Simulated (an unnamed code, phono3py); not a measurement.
# Scattering channels in GaAs (F-43m), one at a time, part 4 of 5

Wanted: the sensitivity of κ of GaAs to the choices of the transport step.

Experimental results on record:
- thermal conductivity 45 W/m/K near room temperature (given in “Combining the AFLOW GIBBS and Elastic Libraries to efficiently and robustly screen thermo-mechanical properties of solids”, 2017, arXiv:1611.05714)

The unnamed code and phono3py 4.10.0; DFT LDA, scalar-relativistic, plane waves, PAW; PAW set soft_1 (the session's first sound run).

So far, κ at 300 K (W/m/K): step 3 (relaxation-time solution) 42.1; step 12 (q-mesh of the transport sums 29×29×29) 43.1; step 14 (boundary mean free path 0.03 micrometre) 8.88; step 15 (boundary mean free path 1 micrometre) 31.5; step 16 (solver LBTE) 44.1.

## (17) Adding coherences, third order supercell 3×3×3, supercell 6×6×6

Level of this step: DFT LDA, scalar-relativistic, plane waves, PAW; PAW set soft_1; phono3py on the unnamed code's force constants (phono3py).

Close branches can carry heat by tunnelling between them, which the particle picture leaves out.

phono3py.yaml reads:

```yaml
phono3py:
  version: "4.10.0"
  frequency_unit_conversion_factor: 15.633302
  symmetry_tolerance: 1.00000e-05

physical_unit:
  atomic_mass: "AMU"
  length: "angstrom"

space_group:
  type: "F-43m"
  number: 216
  Hall_symbol: "F -4 2 3"

primitive_matrix:
- [  1.000000000000000,  0.000000000000000,  0.000000000000000 ]
- [  0.000000000000000,  1.000000000000000,  0.000000000000000 ]
- [  0.000000000000000,  0.000000000000000,  1.000000000000000 ]

supercell_matrix:
- [   3,   0,   0 ]
- [   0,   3,   0 ]
- [   0,   0,   3 ]

# [primitive_cell block left out]
unit_cell:
  lattice:
  - [     0.000000000000000,     2.801562824400000,     2.801562824400000 ] # a
  - [     2.801562824400000,     0.000000000000000,     2.801562824400000 ] # b
  - [     2.801562824400000,     2.801562824400000,     0.000000000000000 ] # c
  points:
  - symbol: Ga # 1
    coordinates: [  0.000000000000000,  0.000000000000000,  0.000000000000000 ]
    mass: 69.723000
    reduced_to: 1
  - symbol: As # 2
    coordinates: [  0.250000000000000,  0.250000000000000,  0.250000000000000 ]
    mass: 74.921595
    reduced_to: 2

# [supercell block left out]
phonon_supercell_matrix:
- [   6,   0,   0 ]
- [   0,   6,   0 ]
- [   0,   0,   6 ]

# [phonon_primitive_cell block left out]
# [phonon_supercell block left out]
nac:
  born_effective_charge:
  - # 1 (Ga)
    - [  2.060245985127337,  0.000000000000000,  0.000000000000000 ]
    - [  0.000000000000000,  2.060245985127337,  0.000000000000000 ]
    - [  0.000000000000000,  0.000000000000000,  2.060245985127337 ]
  - # 2 (As)
    - [ -2.060245985127337,  0.000000000000000,  0.000000000000000 ]
    - [  0.000000000000000, -2.060245985127337,  0.000000000000000 ]
    - [  0.000000000000000,  0.000000000000000, -2.060245985127337 ]
  dielectric_constant:
    - [ 13.968495729866419,  0.000000000000000,  0.000000000000000 ]
    - [  0.000000000000000, 13.968495729866415,  0.000000000000000 ]
    - [  0.000000000000000,  0.000000000000000, 13.968495729866415 ]
  unit_conversion_factor: 14.399645
```

The run is started by

```console
$ phono3py phono3py.yaml --mesh 19 19 19 --br --isotope --tt smm19 --ts 100 150 200 300 400 500 600 800
```

Log:

```text
[banner, memory and clock lines left out]
Rust backend (phonors) using rayon (8 threads).
Running in phono3py.load mode.
Spglib version 2.8.0
----------------------------- General settings -----------------------------
Run mode: conductivity-RTA
HDF5 data compression filter: gzip
Crystal structure was read from "phono3py.yaml".
Supercell (dim): [3 3 3]
Phonon supercell (dim-fc2): [6 6 6]
Primitive matrix:
  [1. 0. 0.]
  [0. 1. 0.]
  [0. 0. 1.]
Spacegroup: F-43m (216)
Use -v option to watch primitive cell, unit cell, and supercell structures.
NAC parameters were read from "phono3py.yaml".
fc3 was read from "fc3.hdf5".
fc2 was read from "fc2.hdf5".
----------------------------- Force constants ------------------------------
Max drift of fc3: -0.00000500 (xzy) -0.00000500 (xzy) -0.00000500 (xyz)
Max drift of fc2: -0.00003600 (yy) -0.00003600 (yy)
--------------------------- Calculation settings ---------------------------
Non-analytical term correction (NAC): True
NAC unit conversion factor:  14.39964
BZ integration: Tetrahedron-method
Temperature:  100.0  150.0  200.0  300.0  400.0 ... 800.0
Cutoff frequency: 0.01
Mesh sampling: [ 19 19 19 ]
Generating grid system ... [ 19 19 19 ]
fc3-r2q-transformation over three atoms: True
Optional transport type: SMM19
--------------------------- Phonon calculations ----------------------------
  PRB 50, 13035(R) (1994), PRB 55, 10355 (1997)
  G-cutoff distance: 1.18, Number of G-points: 307, Lambda: 0.46
Running harmonic phonon calculations...
-------------------- Lattice thermal conductivity (RTA) --------------------
Running heat capacity calculations...
Running velocity calculations...
Running isotope scattering calculations with tetrahedron method...
======================= Grid point 0 (1/220) =======================
q-point: ( 0.00  0.00  0.00)
Boundary mean free path (millimeter): 1000.000
Mass variance parameters: 1.97e-04 0.00e+00
Number of triplets: 220
Frequency     group velocity (x, y, z)     |gv|
  -0.010   (   0.000    0.000    0.000)    0.000
  -0.010   (   0.000    0.000    0.000)    0.000
  -0.010   (   0.000    0.000    0.000)    0.000
   8.058   (   0.000    0.000    0.000)    0.000
   8.058   (   0.000    0.000    0.000)    0.000
   8.058   (  -0.000    0.000   -0.000)    0.000
======================= Grid point 1 (2/220) =======================
q-point: ( 0.05  0.00  0.00)
Boundary mean free path (millimeter): 1000.000
Mass variance parameters: 1.97e-04 0.00e+00
Number of triplets: 670
Frequency     group velocity (x, y, z)     |gv|
   0.415   ( -14.428   14.428   14.428)   24.989
   0.415   ( -14.428   14.428   14.428)   24.989
   0.869   ( -30.576   30.576   30.576)   52.960
   8.043   (   1.037   -1.037   -1.037)    1.797
   8.043   (   1.037   -1.037   -1.037)    1.797
   8.554   (   0.940   -0.940   -0.940)    1.628
[217 grid points left out]
======================= Grid point 1647 (220/220) =======================
q-point: (-0.26  0.47  0.21)
Boundary mean free path (millimeter): 1000.000
Mass variance parameters: 1.97e-04 0.00e+00
Number of triplets: 1810
Frequency     group velocity (x, y, z)     |gv|
   2.876   (   4.995    2.717   -0.000)    5.686
   3.247   (  -1.781    2.057   -0.000)    2.720
   5.857   (   7.537   -4.491   -0.000)    8.773
   6.140   (  -8.138   -0.545    0.000)    8.156
   7.616   (  -0.022   -0.067    0.000)    0.071
   7.965   (  -0.652    0.637    0.000)    0.911
=================== End of collection of collisions ===================
----------- Thermal conductivity (W/m-k) with tetrahedron method -----------
#          T(K)        xx         yy         zz         yz         xz         xy
K_intra   100.0     172.764    172.764    172.764     -0.000     -0.000      0.000
K_intra   150.0      94.877     94.877     94.877     -0.000     -0.000      0.000
K_intra   200.0      66.323     66.323     66.323     -0.000      0.000      0.000
K_intra   300.0      42.141     42.141     42.141     -0.000      0.000      0.000
K_intra   400.0      31.134     31.134     31.134     -0.000      0.000      0.000
K_intra   500.0      24.757     24.757     24.757     -0.000      0.000      0.000
K_intra   600.0      20.574     20.574     20.574     -0.000      0.000      0.000
K_intra   800.0      15.398     15.398     15.398     -0.000      0.000      0.000

K_inter   100.0       0.803      0.803      0.803     -0.000     -0.000      0.000
K_inter   150.0       0.426      0.426      0.426     -0.000     -0.000      0.000
K_inter   200.0       0.298      0.298      0.298     -0.000     -0.000      0.000
K_inter   300.0       0.201      0.201      0.201     -0.000     -0.000      0.000
K_inter   400.0       0.164      0.164      0.164     -0.000     -0.000      0.000
K_inter   500.0       0.146      0.146      0.146     -0.000     -0.000      0.000
K_inter   600.0       0.136      0.136      0.136     -0.000     -0.000      0.000
K_inter   800.0       0.128      0.128      0.128     -0.000     -0.000      0.000

K_TOT     100.0     173.567    173.567    173.567     -0.000     -0.000      0.000
K_TOT     150.0      95.303     95.303     95.303     -0.000     -0.000      0.000
K_TOT     200.0      66.620     66.620     66.620     -0.000      0.000      0.000
K_TOT     300.0      42.342     42.342     42.342     -0.000      0.000      0.000
K_TOT     400.0      31.298     31.298     31.298     -0.000      0.000      0.000
K_TOT     500.0      24.903     24.903     24.903     -0.000      0.000      0.000
K_TOT     600.0      20.710     20.710     20.710     -0.000      0.000      0.000
K_TOT     800.0      15.527     15.527     15.527     -0.000      0.000      0.000

Thermal conductivity related properties were written into
"kappa-m191919.hdf5".
Summary of calculation was written in "phono3py.yaml".
```

Elapsed: 18 s, on 8 threads of Intel Xeon 6975P-C (Granite Rapids), shared host; peak memory 0.1 GiB.

Numbers from this step:

```
κ at 300 K            : 42.34 W/m/K
κ xx, yy, zz at 300 K : 42.34, 42.34, 42.34 W/m/K
```

W/m/K. Kappa, by row:

```csv
T (K),xx,yy,zz,yz,xz,xy,intra mean,inter mean
100,173.6,173.6,173.6,0,0,0,172.8,0.8034
150,95.3,95.3,95.3,0,0,0,94.88,0.4256
200,66.62,66.62,66.62,0,0,0,66.32,0.2977
300,42.34,42.34,42.34,0,0,0,42.14,0.2012
400,31.3,31.3,31.3,0,0,0,31.13,0.1639
500,24.9,24.9,24.9,0,0,0,24.76,0.1458
600,20.71,20.71,20.71,0,0,0,20.57,0.1362
800,15.53,15.53,15.53,0,0,0,15.4,0.1285
```

κ at 300 K goes from 42.1 in the base run to 42.3 W/(m K).

## (18) Gaussian smearing, third order supercell 3×3×3, supercell 6×6×6

A Gaussian replaces the tetrahedron method for energy conservation; its width must match the mesh.

phono3py.yaml is that of step 17.

The run is started by

```console
$ phono3py phono3py.yaml --mesh 19 19 19 --br --isotope --sigma 0.2 --ts 100 300 600
```

Log:

```text
[banner, memory and clock lines left out]
Rust backend (phonors) using rayon (8 threads).
Running in phono3py.load mode.
Spglib version 2.8.0
----------------------------- General settings -----------------------------
Run mode: conductivity-RTA
HDF5 data compression filter: gzip
Crystal structure was read from "phono3py.yaml".
Supercell (dim): [3 3 3]
Phonon supercell (dim-fc2): [6 6 6]
Primitive matrix:
  [1. 0. 0.]
  [0. 1. 0.]
  [0. 0. 1.]
Spacegroup: F-43m (216)
Use -v option to watch primitive cell, unit cell, and supercell structures.
NAC parameters were read from "phono3py.yaml".
fc3 was read from "fc3.hdf5".
fc2 was read from "fc2.hdf5".
----------------------------- Force constants ------------------------------
Max drift of fc3: -0.00000500 (xzy) -0.00000500 (xzy) -0.00000500 (xyz)
Max drift of fc2: -0.00003600 (yy) -0.00003600 (yy)
--------------------------- Calculation settings ---------------------------
Non-analytical term correction (NAC): True
NAC unit conversion factor:  14.39964
BZ integration: Smearing=0.2
Temperature:  100.0  300.0  600.0
Cutoff frequency: 0.01
Mesh sampling: [ 19 19 19 ]
Generating grid system ... [ 19 19 19 ]
fc3-r2q-transformation over three atoms: True
--------------------------- Phonon calculations ----------------------------
  PRB 50, 13035(R) (1994), PRB 55, 10355 (1997)
  G-cutoff distance: 1.18, Number of G-points: 307, Lambda: 0.46
Running harmonic phonon calculations...
-------------------- Lattice thermal conductivity (RTA) --------------------
Running heat capacity calculations...
Running velocity calculations...
Running isotope scattering calculations sigma=0.2...
======================= Grid point 0 (1/220) =======================
q-point: ( 0.00  0.00  0.00)
Boundary mean free path (millimeter): 1000.000
Mass variance parameters: 1.97e-04 0.00e+00
Number of triplets: 220
Frequency     group velocity (x, y, z)     |gv|
  -0.010   (   0.000    0.000    0.000)    0.000
  -0.010   (   0.000    0.000    0.000)    0.000
  -0.010   (   0.000    0.000    0.000)    0.000
   8.058   (   0.000    0.000    0.000)    0.000
   8.058   (   0.000    0.000   -0.000)    0.000
   8.058   (   0.000    0.000   -0.000)    0.000
======================= Grid point 1 (2/220) =======================
q-point: ( 0.05  0.00  0.00)
Boundary mean free path (millimeter): 1000.000
Mass variance parameters: 1.97e-04 0.00e+00
Number of triplets: 670
Frequency     group velocity (x, y, z)     |gv|
   0.415   ( -14.428   14.428   14.428)   24.989
   0.415   ( -14.428   14.428   14.428)   24.989
   0.869   ( -30.576   30.576   30.576)   52.960
   8.043   (   1.037   -1.037   -1.037)    1.797
   8.043   (   1.037   -1.037   -1.037)    1.797
   8.554   (   0.940   -0.940   -0.940)    1.628
[217 grid points left out]
======================= Grid point 1647 (220/220) =======================
q-point: (-0.26  0.47  0.21)
Boundary mean free path (millimeter): 1000.000
Mass variance parameters: 1.97e-04 0.00e+00
Number of triplets: 1810
Frequency     group velocity (x, y, z)     |gv|
   2.876   (   4.995    2.717   -0.000)    5.686
   3.247   (  -1.781    2.057   -0.000)    2.720
   5.857   (   7.537   -4.491   -0.000)    8.773
   6.140   (  -8.138   -0.545    0.000)    8.156
   7.616   (  -0.022   -0.067    0.000)    0.071
   7.965   (  -0.652    0.637    0.000)    0.911
=================== End of collection of collisions ===================
----------- Thermal conductivity (W/m-k) for sigma=0.2 -----------
#  T(K)        xx         yy         zz         yz         xz         xy
  100.0     160.746    160.746    160.746     -0.000      0.000      0.000
  300.0      39.962     39.962     39.962     -0.000      0.000      0.000
  600.0      19.529     19.529     19.529     -0.000      0.000      0.000

Thermal conductivity related properties and sigma 0.2
were written into "kappa-m191919-s0.2.hdf5".
Summary of calculation was written in "phono3py.yaml".
```

The job ended after 14 s (8 threads; peak memory 0.1 GiB; 99 s of CPU time).

This step gave:

```yaml
kappa_at_300_k: 39.96 W/m/K
kappa_xx_yy_zz_at_300_k: 39.96, 39.96, 39.96 W/m/K
```

W/m/K. Kappa, by row:

```
T (K)     xx     yy     zz  yz  xz  xy
  100  160.7  160.7  160.7   0   0   0
  300  39.96  39.96  39.96   0   0   0
  600  19.53  19.53  19.53   0   0   0
```

With a width of 0.2 THz κ at 300 K is 40.0 W/(m K), -5.2 % from the tetrahedron value.

For the κ at 300 K, step 3 gave 42.1 W/m/K; this run, with delta function Gaussian and sigma 0.2 THz, gives 40.0 W/m/K (-5 %).

## (19) Gaussian smearing, third order supercell 3×3×3, supercell 6×6×6 (run 2)

A Gaussian replaces the tetrahedron method for energy conservation; its width must match the mesh.

phono3py.yaml is that of step 18.

The run is started by

```console
$ phono3py phono3py.yaml --mesh 19 19 19 --br --isotope --sigma 1 --ts 100 300 600
```

Log:

```text
[banner, memory and clock lines left out]
Rust backend (phonors) using rayon (8 threads).
Running in phono3py.load mode.
Spglib version 2.8.0
----------------------------- General settings -----------------------------
Run mode: conductivity-RTA
HDF5 data compression filter: gzip
Crystal structure was read from "phono3py.yaml".
Supercell (dim): [3 3 3]
Phonon supercell (dim-fc2): [6 6 6]
Primitive matrix:
  [1. 0. 0.]
  [0. 1. 0.]
  [0. 0. 1.]
Spacegroup: F-43m (216)
Use -v option to watch primitive cell, unit cell, and supercell structures.
[...]
7.616   (  -0.022   -0.067    0.000)    0.071
   7.965   (  -0.652    0.637    0.000)    0.911
=================== End of collection of collisions ===================
----------- Thermal conductivity (W/m-k) for sigma=1.0 -----------
#  T(K)        xx         yy         zz         yz         xz         xy
  100.0     133.853    133.853    133.853     -0.000      0.000      0.000
  300.0      34.735     34.735     34.735     -0.000      0.000      0.000
  600.0      16.972     16.972     16.972     -0.000      0.000      0.000

Thermal conductivity related properties and sigma 1.0
were written into "kappa-m191919-s1.hdf5".
Summary of calculation was written in "phono3py.yaml".
```

Wall time 14 s (8 threads); peak memory 0.1 GiB; 96 s of CPU time.

This step gave:

- κ at 300 K: 34.73 W/m/K
- κ xx, yy, zz at 300 K: 34.73, 34.73, 34.73 W/m/K

With a width of 1 THz κ at 300 K is 34.7 W/(m K), -17.6 % from the tetrahedron value; a width this large blurs energy conservation.

For the κ at 300 K, step 18 gave 40.0 W/m/K; this run, with sigma 1 THz, gives 34.7 W/m/K (-13 %).

## (20) Two-phonon phase space, third order supercell 3×3×3, supercell 6×6×6

The two-phonon density of states counts the channels open to a mode, without matrix elements.

phono3py.yaml is that of step 19.

The run is started by

```console
$ phono3py phono3py.yaml --mesh 23 23 23 --jdos --gp 0 --num-freq-points 80
```

Log:

```text
[banner, memory and clock lines left out]
Rust backend (phonors) using rayon (8 threads).
Running in phono3py.load mode.
Spglib version 2.8.0
----------------------------- General settings -----------------------------
Run mode: jdos
HDF5 data compression filter: gzip
Crystal structure was read from "phono3py.yaml".
Supercell (dim): [3 3 3]
Phonon supercell (dim-fc2): [6 6 6]
Primitive matrix:
  [1. 0. 0.]
  [0. 1. 0.]
  [0. 0. 1.]
Spacegroup: F-43m (216)
Use -v option to watch primitive cell, unit cell, and supercell structures.
NAC parameters were read from "phono3py.yaml".
fc3 was read from "fc3.hdf5".
fc2 was read from "fc2.hdf5".
----------------------------- Force constants ------------------------------
Max drift of fc3: -0.00000500 (xzy) -0.00000500 (xzy) -0.00000500 (xyz)
Max drift of fc2: -0.00003600 (yy) -0.00003600 (yy)
--------------------------- Calculation settings ---------------------------
Non-analytical term correction (NAC): True
NAC unit conversion factor:  14.39964
BZ integration: Tetrahedron-method
Cutoff frequency: 0.01
Number of frequency sampling points: 80
Mesh sampling: [ 23 23 23 ]
Generating grid system ... [ 23 23 23 ]
  PRB 50, 13035(R) (1994), PRB 55, 10355 (1997)
  G-cutoff distance: 1.18, Number of G-points: 307, Lambda: 0.46
--------------------------------- Joint DOS ---------------------------------
Running harmonic phonon calculations...
======================= Grid point 0 (1/1) =======================
q-point: ( 0.00  0.00  0.00)
Number of triplets: 364
Frequency
  -0.010
  -0.010
  -0.010
   8.058
   8.058
   8.058
Tetrahedron method is used.
Calculations at 80 frequency points are divided into 8 batches.
1/8: [ 1  2  3  4  5  6  7  8  9 10]
2/8: [11 12 13 14 15 16 17 18 19 20]
3/8: [21 22 23 24 25 26 27 28 29 30]
4/8: [31 32 33 34 35 36 37 38 39 40]
5/8: [41 42 43 44 45 46 47 48 49 50]
6/8: [51 52 53 54 55 56 57 58 59 60]
7/8: [61 62 63 64 65 66 67 68 69 70]
8/8: [71 72 73 74 75 76 77 78 79 80]
JDOS is written into "jdos-m232323-g0.dat".
```

The job ended after 1.4 s (8 threads; peak memory 0.11 GiB).

The joint density of states at Gamma has structure finer than the step of the table below, so its rows give means over 1 THz, whole bins alone (the curve runs from 0 to 17.2 THz). Peaks (THz: height): absorption class 0.4: 9.49, 2.4: 5.21, 5.2: 7.17; decay class 4.6: 2.45, 9.8: 9.94, 13.1: 3.37, 15.2: 7.09, 15.7: 8.01.

Table of joint density of states at Gamma by frequency; means over each step:

| frequency (THz) | absorption class (1/THz) | decay class (1/THz) |
| --- | --- | --- |
| 1 | 4.70 | 0.0189 |
| 2 | 3.85 | 0.0890 |
| 3 | 3.83 | 0.309 |
| 4 | 2.82 | 1.17 |
| 5 | 5.92 | 1.95 |
| 6 | 3.84 | 1.31 |
| 7 | 0.566 | 1.01 |
| 8 | 0.0544 | 1.68 |
| 9 | 0 | 3.00 |
| 10 | 0 | 7.45 |
| 11 | 0 | 3.20 |
| 12 | 0 | 2.10 |
| 13 | 0 | 2.80 |
| 14 | 0 | 2.03 |
| 15 | 0 | 4.15 |
| 16 | 0 | 3.52 |

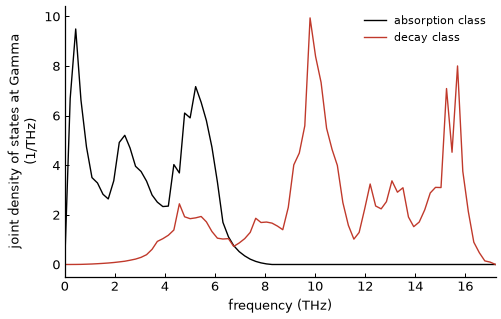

Joint density of states at Gamma against frequency.

[end of part 4 of 5]

[Logs are printed without paths, hosts, clocks, repeated set-up lines and the standing remarks that a program may print on its own settings, such as how far it seeks lower states.]

[Hosts, paths, dates, database ids (printed as entryN), source tags and the programs' standing remarks are cut or masked in the printed files.]

[A step with changed settings may run another functional than the one named; its input shows which.]
